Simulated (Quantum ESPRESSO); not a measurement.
## SiC (6H polytype, cell built by hand): band edges, effective masses and transport

Wanted: the gap, valleys, effective masses and constant-relaxation-time transport of SiC (6H polytype, cell built by hand).

Main program and level: Quantum ESPRESSO 7.5; DFT PBEsol, scalar-relativistic, plane waves, GBRV ultrasoft pseudopotentials.

**What experiment says.**

“Charge spill-out and work function of few-layer graphene on SiC(0001)” (2018, arxiv:1806.04908) quotes from earlier work for SiC, 6H (bulk crystal, literature): band gap (indirect gap, experimental literature value) 3.03 eV [Literature value cited in passing in the theory part; temperature and measurement method …].

### 1. The structure

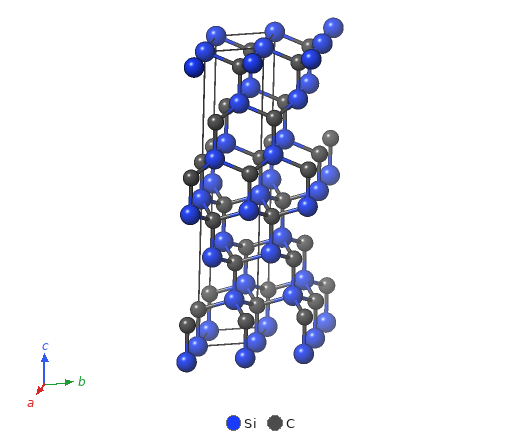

The cell as given, slightly off an axis (silicon blue, carbon dark grey). 2×2×1 cells are drawn. Bonds to atoms that aren't drawn are left out. Some periodic images of atoms are drawn too.

### 2. A first look on a coarse mesh

A cheap first run: it tells metal from semiconductor and sets the mesh and the occupations of what follows.

Input file probe.in:

```
&control
   calculation = 'scf'
   prefix = 'x'
   outdir = './tmp'
   pseudo_dir = './pseudo'
   tprnfor = .true.
   tstress = .true.
   verbosity = 'high'
/
&system
   ibrav = 0
   nat = 12
   ntyp = 2
   ecutwfc = 45.0
   ecutrho = 270.0
   occupations = 'smearing'
   smearing = 'gaussian'
   degauss = 0.01
/
&electrons
   conv_thr = 1.0d-07
   mixing_beta = 0.7
   electron_maxstep = 100
/
ATOMIC_SPECIES
 Si     28.0850  Si.upf
 C      12.0110  C.upf
CELL_PARAMETERS angstrom
     3.081000000    0.000000000    0.000000000
    -1.540500000    2.668224000    0.000000000
     0.000000000    0.000000000   15.093756000
ATOMIC_POSITIONS crystal
 Si     0.000000000   0.000000000   0.000000000
 Si     0.333333000   0.666667000   0.166667000
 Si     0.666667000   0.333333000   0.333333000
 Si     0.000000000   0.000000000   0.500000000
 Si     0.666667000   0.333333000   0.666667000
 Si     0.333333000   0.666667000   0.833333000
 C      0.000000000   0.000000000   0.125000000
 C      0.333333000   0.666667000   0.291667000
 C      0.666667000   0.333333000   0.458333000
 C      0.000000000   0.000000000   0.625000000
 C      0.666667000   0.333333000   0.791667000
 C      0.333333000   0.666667000   0.958333000
K_POINTS automatic
 6 6 2 0 0 0
```

Launch:

```
> OMP_NUM_THREADS=1 mpirun -n 4 pw.x -nk 4 -in probe.in > probe.out
```

The log of the run:

```text
Program PWSCF v.7.5

     This program is part of the open-source Quantum ESPRESSO suite
     for quantum simulation of materials; please cite
         "P. Giannozzi et al., J. Phys.:Condens. Matter 21 395502 (2009);
         "P. Giannozzi et al., J. Phys.:Condens. Matter 29 465901 (2017);
         "P. Giannozzi et al., J. Chem. Phys. 152 154105 (2020);
     in publications or presentations arising from this work. More details at

     Message from routine setup:
     using ibrav=0 with symmetry is DISCOURAGED, use correct ibrav instead

     G-vector sticks info
     --------------------
     sticks:   dense  smooth     PW     G-vecs:    dense   smooth      PW
     Sum         637     421    121                62741    34285    5767

     Using Slab Decomposition

     bravais-lattice index     =            0
     lattice parameter (alat)  =       5.8222  a.u.
     unit-cell volume          =     837.3517 (a.u.)^3
     number of atoms/cell      =           12
     number of atomic types    =            2
     number of electrons       =        48.00
     number of Kohn-Sham states=           29
     kinetic-energy cutoff     =      45.0000  Ry
     charge density cutoff     =     270.0000  Ry
     scf convergence threshold =      1.0E-07
     mixing beta               =       0.7000
     number of iterations used =            8  plain     mixing
     Exchange-correlation= SLA  PW   PSX  PSC
                           (   1   4  10   8   0   0   0)

     celldm(1)=   5.822246  celldm(2)=   0.000000  celldm(3)=   0.000000
     celldm(4)=   0.000000  celldm(5)=   0.000000  celldm(6)=   0.000000

     crystal axes: (cart. coord. in units of alat)
               a(1) = (   1.000000   0.000000   0.000000 )
               a(2) = (  -0.500000   0.866025   0.000000 )
               a(3) = (   0.000000   0.000000   4.898980 )

     reciprocal axes: (cart. coord. in units 2 pi/alat)
               b(1) = (  1.000000  0.577350 -0.000000 )
               b(2) = (  0.000000  1.154701  0.000000 )
               b(3) = (  0.000000 -0.000000  0.204124 )

     PseudoPot. # 1 for Si read from file:
     ./pseudo/Si.upf
     Pseudo is Ultrasoft + core correction, Zval =  4.0
     Using radial grid of  899 points,  6 beta functions with:
                l(1) =   0
                l(2) =   0
                l(3) =   1
                l(4) =   1
                l(5) =   2
                l(6) =   2
     Q(r) pseudized with  8 coefficients,  rinner =    0.900   0.900   0.900
                                                       0.900   0.900

     PseudoPot. # 2 for C  read from file:
     ./pseudo/C.upf
     Pseudo is Ultrasoft + core correction, Zval =  4.0
     Using radial grid of  721 points,  4 beta functions with:
                l(1) =   0
                l(2) =   0
                l(3) =   1
                l(4) =   1
     Q(r) pseudized with  8 coefficients,  rinner =    1.100   1.100   1.100

     atomic species   valence    mass     pseudopotential
     Si                4.00    28.08500     Si( 1.00)
     C                 4.00    12.01100     C ( 1.00)

     12 Sym. Ops. (no inversion) found ( 6 have fractional translation)

                                    s                        frac. trans.

      isym =  1     identity

 cryst.   s( 1) = (     1          0          0      )
                  (     0          1          0      )
                  (     0          0          1      )

 cart.    s( 1) = (  1.0000000  0.0000000  0.0000000 )
                  (  0.0000000  1.0000000  0.0000000 )
                  (  0.0000000  0.0000000  1.0000000 )

      isym =  2     180 deg rotation - cart. axis [0,0,1]

 cryst.   s( 2) = (    -1          0          0      )    f =(  0.0000000 )
                  (     0         -1          0      )       (  0.0000000 )
                  (     0          0          1      )       (  0.5000000 )

 cart.    s( 2) = ( -1.0000000  0.0000000  0.0000000 )    f =(  0.0000000 )
                  (  0.0000000 -1.0000000  0.0000000 )       (  0.0000000 )
                  (  0.0000000  0.0000000  1.0000000 )       (  2.4494898 )

      isym =  3      60 deg rotation - cryst. axis [0,0,1]

 cryst.   s( 3) = (     1          1          0      )    f =(  0.0000000 )
                  (    -1          0          0      )       (  0.0000000 )
                  (     0          0          1      )       (  0.5000000 )

 cart.    s( 3) = (  0.5000000 -0.8660255  0.0000000 )    f =(  0.0000000 )
                  (  0.8660253  0.5000000  0.0000000 )       (  0.0000000 )
                  (  0.0000000  0.0000000  1.0000000 )       (  2.4494898 )

      isym =  4      60 deg rotation - cryst. axis [0,0,-1]

 cryst.   s( 4) = (     0         -1          0      )    f =(  0.0000000 )
                  (     1          1          0      )       (  0.0000000 )
                  (     0          0          1      )       (  0.5000000 )

 cart.    s( 4) = (  0.5000000  0.8660255  0.0000000 )    f =(  0.0000000 )
                  ( -0.8660253  0.5000000  0.0000000 )       (  0.0000000 )
                  (  0.0000000  0.0000000  1.0000000 )       (  2.4494898 )

      isym =  5     120 deg rotation - cryst. axis [0,0,1]

 cryst.   s( 5) = (     0          1          0      )
                  (    -1         -1          0      )
                  (     0          0          1      )

 cart.    s( 5) = ( -0.5000000 -0.8660255  0.0000000 )
                  (  0.8660253 -0.5000000  0.0000000 )
                  (  0.0000000  0.0000000  1.0000000 )

      isym =  6     120 deg rotation - cryst. axis [0,0,-1]

 cryst.   s( 6) = (    -1         -1          0      )
                  (     1          0          0      )
                  (     0          0          1      )

 cart.    s( 6) = ( -0.5000000  0.8660255  0.0000000 )
                  ( -0.8660253 -0.5000000  0.0000000 )
                  (  0.0000000  0.0000000  1.0000000 )

      isym =  7     inv. 180 deg rotation - cart. axis [0,1,0]

 cryst.   s( 7) = (     1          0          0      )    f =(  0.0000000 )
                  (    -1         -1          0      )       (  0.0000000 )
                  (     0          0          1      )       (  0.5000000 )

 cart.    s( 7) = (  1.0000000  0.0000000  0.0000000 )    f =(  0.0000000 )
                  (  0.0000000 -1.0000000  0.0000000 )       (  0.0000000 )
                  (  0.0000000  0.0000000  1.0000000 )       (  2.4494898 )

      isym =  8     inv. 180 deg rotation - cart. axis [1,0,0]

 cryst.   s( 8) = (    -1          0          0      )
[...]
occupation numbers
[...]
0.0000   0.0000   0.0000   0.0000   0.0000

          k = 0.0000-0.5774 0.0000 (  4288 PWs)   bands (ev):

[...]
11.3752  11.5574  12.5520  13.2542  14.0040

     occupation numbers
[...]
0.0000   0.0000   0.0000   0.0000   0.0000

          k = 0.0000-0.5774-0.1021 (  4284 PWs)   bands (ev):

[...]
11.4140  11.4140  12.7773  12.7775  14.1832

     occupation numbers
[...]
0.0000   0.0000   0.0000   0.0000   0.0000

          k = 0.1667 0.2887 0.0000 (  4270 PWs)   bands (ev):

[...]
occupation numbers
[...]
k = 0.1667 0.2887-0.1021 (  4270 PWs)   bands (ev):

[...]
occupation numbers
[...]
k = 0.1667 0.4811 0.0000 (  4275 PWs)   bands (ev):

[...]
12.4525  13.0922  14.0024  14.2747  14.5766

     occupation numbers
[...]
0.0000   0.0000   0.0000   0.0000   0.0000

          k = 0.1667 0.4811-0.1021 (  4270 PWs)   bands (ev):

[...]
12.7623  12.7624  13.9501  13.9502  15.1246

     occupation numbers
[...]
0.0000   0.0000   0.0000   0.0000   0.0000

          k = 0.3333 0.5774 0.0000 (  4290 PWs)   bands (ev):

[...]
12.8235  12.8235  13.1278  14.4375  15.5868

     occupation numbers
[...]
1.0000   1.0000   1.0000   1.0000   1.0000   1.0000   1.0000   1.0000
     1.0000   1.0000   1.0000   1.0000   1.0000   1.0000   1.0000   1.0000
     0.0000   0.0000   0.0000   0.0000   0.0000

          k = 0.3333 0.5774-0.1021 (  4272 PWs)   bands (ev):

    -1.4451  -1.4451  -1.3092  -1.3092  -1.2595  -1.2595   1.9630   1.9630
     2.1241   2.1241   2.5241   2.5241   3.6141   3.6141   4.1552   4.1552
     4.5703   4.5703   6.3794   6.3794   6.7885   6.7885   7.1786   7.1786
    13.0106  13.0106  13.7060  13.7060  14.8614

     occupation numbers
     1.0000   1.0000   1.0000   1.0000   1.0000   1.0000   1.0000   1.0000
     1.0000   1.0000   1.0000   1.0000   1.0000   1.0000   1.0000   1.0000
     1.0000   1.0000   1.0000   1.0000   1.0000   1.0000   1.0000   1.0000
     0.0000   0.0000   0.0000   0.0000   0.0000

     the Fermi energy is    10.4400 ev

!    total energy              =    -126.44187227 Ry
     estimated scf accuracy    <       0.00000010 Ry
     smearing contrib. (-TS)   =      -0.00000000 Ry
     internal energy E=F+TS    =    -126.44187227 Ry

     The total energy is F=E-TS. E is the sum of the following terms:
     one-electron contribution =      33.57102757 Ry
     hartree contribution      =      13.83539760 Ry
     xc contribution           =     -48.29896765 Ry
     ewald contribution        =    -125.54932979 Ry

     convergence has been achieved in   9 iterations

     Forces acting on atoms (cartesian axes, Ry/au):

     atom    1 type  1   force =    -0.00000000   -0.00000000   -0.00180992
     atom    2 type  1   force =    -0.00000000   -0.00000000   -0.00219513
     atom    3 type  1   force =     0.00000000    0.00000000   -0.00211057
     atom    4 type  1   force =     0.00000000    0.00000000   -0.00180992
     atom    5 type  1   force =     0.00000000    0.00000000   -0.00219513
     atom    6 type  1   force =     0.00000000   -0.00000000   -0.00211057
     atom    7 type  2   force =    -0.00000000   -0.00000000    0.00583348
     atom    8 type  2   force =     0.00000000   -0.00000000    0.00151235
     atom    9 type  2   force =     0.00000000    0.00000000   -0.00123020
     atom   10 type  2   force =     0.00000000    0.00000000    0.00583348
     atom   11 type  2   force =    -0.00000000   -0.00000000    0.00151235
     atom   12 type  2   force =     0.00000000    0.00000000   -0.00123020
     The non-local contrib.  to forces
     atom    1 type  1   force =     0.00000000   -0.00000000   -0.00357738
     atom    2 type  1   force =     0.00000000   -0.00000000   -0.00901562
     atom    3 type  1   force =     0.00000000    0.00000000    0.00175499
     atom    4 type  1   force =     0.00000000    0.00000000   -0.00357738
[...]
The ionic contribution  to forces
[...]
The local contribution  to forces
[...]
The core correction contribution to forces
[...]
The Hubbard contrib.    to forces
[...]
The SCF correction term to forces
[...]
atom    5 type  1   force =     0.00000000   -0.00000000    0.00008016
     atom    6 type  1   force =    -0.00000000    0.00000000   -0.00003390
     atom    7 type  2   force =     0.00000000   -0.00000000    0.00011768
     atom    8 type  2   force =     0.00000000   -0.00000000   -0.00005012
     atom    9 type  2   force =    -0.00000000    0.00000000   -0.00006417
     atom   10 type  2   force =    -0.00000000    0.00000000    0.00011768
     atom   11 type  2   force =    -0.00000000    0.00000000   -0.00005012
     atom   12 type  2   force =     0.00000000   -0.00000000   -0.00006417

     Total force =     0.010038     Total SCF correction =     0.000247

     Computing stress (Cartesian axis) and pressure

          total   stress  (Ry/bohr**3)                   (kbar)     P=       -1.76
  -0.00003257  -0.00000000   0.00000000           -4.79       -0.00        0.00
   0.00000000  -0.00003257  -0.00000000            0.00       -4.79       -0.00
   0.00000000   0.00000000   0.00002918            0.00        0.00        4.29

     kinetic stress (kbar)   6943.83     -0.00      0.00
                               -0.00   6943.83      0.00
                               -0.00      0.00   6943.14

     local   stress (kbar)   -960.36      0.00      0.00
                                0.00   -960.36     -0.00
                                0.00     -0.00  -1106.95

     nonloc. stress (kbar)   2807.94     -0.00      0.00
                               -0.00   2807.94      0.00
                                0.00      0.00   2803.45

     hartree stress (kbar)    795.29      0.00     -0.00
                                0.00    795.29     -0.00
                               -0.00     -0.00    840.01

     exc-cor stress (kbar)   -121.59      0.00     -0.00
                                0.00   -121.59      0.00
                               -0.00      0.00   -121.41

     corecor stress (kbar)  -2079.31     -0.00      0.00
                               -0.00  -2079.31     -0.00
                                0.00     -0.00  -2078.78

     ewald   stress (kbar)  -7390.60     -0.00     -0.00
                               -0.00  -7390.59     -0.00
                               -0.00     -0.00  -7275.19

     hubbard stress (kbar)      0.00      0.00      0.00
                                0.00      0.00      0.00
                                0.00      0.00      0.00

     DFT-D   stress (kbar)      0.00      0.00      0.00
[...]
XDM     stress (kbar)      0.00      0.00      0.00
[...]
dft-nl  stress (kbar)      0.00      0.00      0.00
                                0.00      0.00      0.00
                                0.00      0.00      0.00

     TS-vdW  stress (kbar)      0.00      0.00      0.00
                                0.00      0.00      0.00
                                0.00      0.00      0.00

     MDB     stress (kbar)      0.00      0.00      0.00
                                0.00      0.00      0.00
                                0.00      0.00      0.00

     3D-RISM stress (kbar)      0.00      0.00      0.00
                                0.00      0.00      0.00
                                0.00      0.00      0.00

     Writing all to output data dir ./tmp/x.save/ :
     XML data file, charge density, pseudopotentials, collected wavefunctions

   JOB DONE.
```

It took 14 s on 4 MPI ranks of Arm Neoverse V1, shared host; peak memory 0.15 GiB; 54 s of CPU time.

A gap read on the k-mesh alone can miss the band edges.

Numbers from this step:

```
free energy                  : -1720.3293 eV
energy per atom              : -143.3608 eV
volume per atom              : 10.34 Å³
pressure                     : -0.1763 GPa
gap on the ground-state mesh : 1.914 eV
```

Force by atom:

```
atom  x (eV/Å)  y (eV/Å)  z (eV/Å)   size
 Si1     0.000     0.000    -0.047  0.047
 Si2     0.000     0.000    -0.056  0.056
 Si3     0.000     0.000    -0.054  0.054
 Si4     0.000     0.000    -0.047  0.047
 Si5     0.000     0.000    -0.056  0.056
 Si6     0.000     0.000    -0.054  0.054
  C7     0.000     0.000     0.150  0.150
  C8     0.000     0.000     0.039  0.039
  C9     0.000     0.000    -0.032  0.032
 C10     0.000     0.000     0.150  0.150
 C11     0.000     0.000     0.039  0.039
 C12     0.000     0.000    -0.032  0.032
```

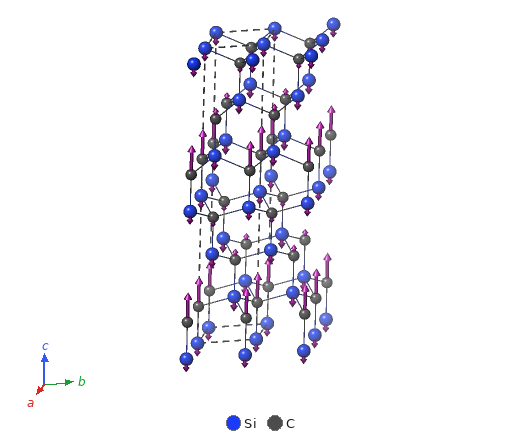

Force as arrows, the longest 0.150 eV/Å. Bonds to atoms that aren't drawn are left out. 2×2×1 cells are drawn. Some periodic images of atoms are drawn too.

The cell starts near rest (-0.2 GPa), and the mesh shows a gap of 1.91 eV.

(Part 1 of 8 ends here.)

[Launcher and loader lines and one remark on files are left out of these logs.]

[Logs are printed without paths, hosts, clocks, repeated set-up lines and the standing remarks that a program may print on its own settings, such as how far it seeks lower states.]

[Hosts, paths, dates, database ids (printed as entryN), source tags and the programs' standing remarks are cut or masked in the printed files.]
